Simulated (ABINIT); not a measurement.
# Electron bands of Sr₃AsN

Sr₃AsN (space group Pm3̄m, No. 221), with a = 5.096 Å. The plot shows bands calculated in ABINIT with the PBEsol functional (a plane-wave cutoff of 1197 eV). Dots are the computed points. Zero is the top of the valence band.

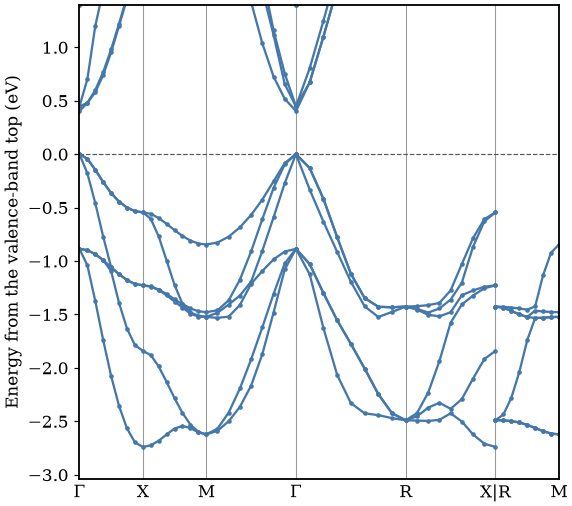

## Read from the plot

1. Where on the path is the highest filled state?
2. Where is the bottom of the conduction band?
3. Is the gap on this path direct, and how large is it?

## Answers

1. At Γ.
2. At Γ.
3. Direct, 0.40 eV.

Gaps from PBEsol tend to fall short of measured ones, often by a third or more. The run leaves out spin–orbit coupling, which splits some of these bands by up to a few tenths of an eV. The run says nothing on whether this crystal structure is the stable one.

Wall times in the study that this comes from, which may hold more runs than are used here (ABINIT, PBEsol, Sr3AsN, 5 atoms, cutoff 44 Ha), all on 4 MPI ranks of Arm Neoverse V2, shared host:

| run | k-mesh | wall time |
| --- | --- | --- |
| SCF | 4×4×4 | 57 s |
| bands | – | 99 s |

Each time is that of one step. Some steps read the files of earlier runs, which need not all be listed here.
